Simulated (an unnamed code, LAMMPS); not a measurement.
# Settings and their price: aqueous H3O+ and Cl-, 5.6 mol of acid per kg of water at 280 K (207 atoms)

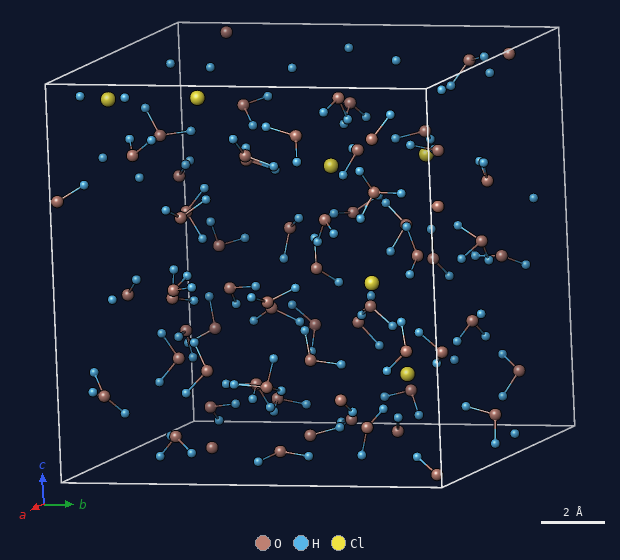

The cell (oxygen pink, hydrogen blue, chlorine yellow). Bonds to atoms that aren't drawn are left out. Some periodic images of atoms are drawn too.

Density of this cell: 1.09 g/cm³. The cell holds 207 atoms: 65 O, 136 H and 6 Cl. Its edges and angles: a = 12.844 Å, b = 12.844 Å, c = 12.844 Å, α = 90.0°, β = 90.0°, γ = 90.0°. 59 H2O, 6 H3O+, 6 Cl- placed at random, at 1.09 g/cm³; overlaps pushed apart, then 10 ps at 420 K with Joung-Cheatham ions (J. Phys. Chem. B 112, 9020 (2008)); MMFF94 bonds, angles, torsions, charges and radii (Halgren, J. Comput. Chem. 17, 490 (1996)) in harmonic and 12-6 forms; SPC/E water (Berendsen, Grigera and Straatsma, J. Phys. Chem. 91, 6269 (1987)). Snapshot after 20 ps at 280 K and fixed volume.

Geometry: as in the input.

Reference run: Kohn-Sham DFT, PBE+D3(BJ), PAW (set soft_2), plane waves (unnamed code), cutoff 420 eV, Γ point, fixed occupations.

```
r.m.s. force component                           : 0.5937 eV/Å
pressure                                         : -2.017 GPa
gap (highest filled to lowest empty level) : 3.726 eV
SCF cycles                                       : 9
time                                             : 11 s on 8 threads of Intel Xeon 6975P-C (Granite Rapids), shared host
```

**Question.** The same geometry is run again with each of these changes. How far do the results move, and how long does each run take?
- functional PBEsol+D3(BJ)
- functional HSE06+D3(BJ)
- cutoff 200 eV
- cutoff 600 eV
- functional RPBE+D3(BJ)
- support functions medium
- k-mesh 2×2×2
- own harder PAW set (930 eV)
- accuracy = "high" and hamiltonian.xc = "rpbe"

Each row is set against the plane-wave reference (Kohn-Sham DFT, PBE+D3(BJ), PAW (set soft_2), plane waves; r.m.s. force component 0.594 eV/Å). Energies are set beside the reference only for runs with its functional, potentials and electron count. The program adds a Pulay correction for the finite basis to its stress, so pressure follows the cutoff otherwise than in a code without one. Times are for 8 threads of Intel Xeon 6975P-C (Granite Rapids), shared host. The reference's time includes ELF and grids, which some other runs skip.

```
                                          run  Δ force, r.m.s. (meV/Å)  share of r.m.s. force (%)  Δ energy (meV/atom)  Δ pressure (GPa)  Δ gap (eV)  cycles     time  host memory (GiB)
                                    reference                        -                          -                    -                 -           -       9     11 s                3.1
                     functional PBEsol+D3(BJ)                      102                       17.2                    -            -0.358     -0.0568       9     11 s                3.1
                      functional HSE06+D3(BJ)                      351                       59.1                    -             -2.06        1.85      16  2.8 min                7.7
                                cutoff 200 eV                      575                       96.9                 2131             -3.15      -0.358      10    5.2 s                1.4
                                cutoff 600 eV                     8.44                       1.42                -4.58           -0.0543      8.0e-4       9     18 s                4.9
                       functional RPBE+D3(BJ)                     55.1                       9.28                    -             0.181       0.189       9     12 s                3.1
                     support functions medium                     12.3                       2.07                -5.72           -0.0751      5.0e-4      12     62 s                3.8
                                 k-mesh 2×2×2                    0.416                       0.07               -0.071           -4.0e-4      4.0e-4       9  1.9 min                 12
                  own harder PAW set (930 eV)                     11.9                       2.01                    -           -0.0581      0.0053      12     45 s                9.5
accuracy = "high" and hamiltonian.xc = "rpbe"                     55.1                       9.28                    -             0.181       0.189      11     14 s                3.3
```

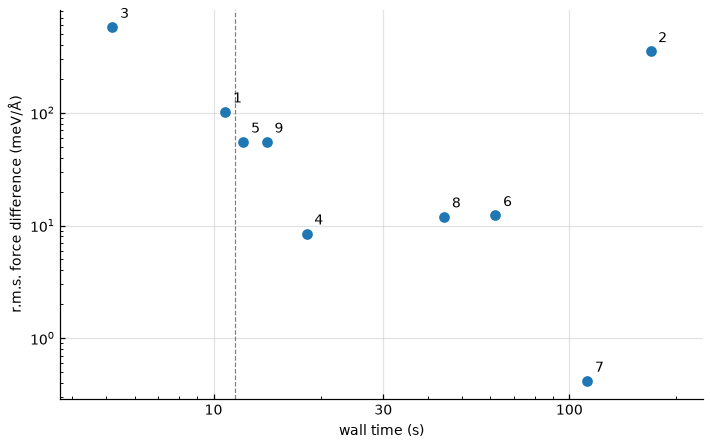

Force difference from the reference against wall time; the dashed line marks the reference's time. Points: 1 functional PBEsol+D3(BJ); 2 functional HSE06+D3(BJ); 3 cutoff 200 eV; 4 cutoff 600 eV; 5 functional RPBE+D3(BJ); 6 support functions medium; 7 k-mesh 2×2×2; 8 own harder PAW set (930 eV); 9 accuracy = "high" and hamiltonian.xc = "rpbe".

Among the changes of functional, dispersion, potentials or spin set against this reference that can be judged, functional HSE06+D3(BJ) moves the forces most, by 351 meV/Å r.m.s. (59 %). Left aside here: accuracy = "high" and hamiltonian.xc = "rpbe" (55 meV/Å). Among numerical settings the force difference runs from 0.42 meV/Å (k-mesh 2×2×2) to 575 meV/Å (cutoff 200 eV). The tighter setting cutoff 600 eV moves forces by 1.4 %, so the reference isn't converged in that respect. At 207 atoms the run with support functions medium takes roughly 5.4 times the time of plane waves (whose run also made extra analyses, so the like-for-like ratio is larger), in 12 SCF cycles against 9. In energy the support functions at preset levels lie below plane waves at 420 eV. Their grid holds more waves than that cutoff, so part of the difference is likely the reference's own basis error. The gap changes by +1.85 eV with HSE06 (besides, the parameters of the dispersion term change with the functional). 

[Logs are printed without paths, hosts, clocks, repeated set-up lines and the standing remarks that a program may print on its own settings, such as how far it seeks lower states.]

[Hosts, paths, dates, database ids (printed as entryN), source tags and the programs' standing remarks are cut or masked in the printed files.]

[The MMFF94 radii named for the starting cell were scaled by 0.96; in molecules described by MMFF94, hydrogen bound to N, O or S took a small fixed 12-6 site in their place.]
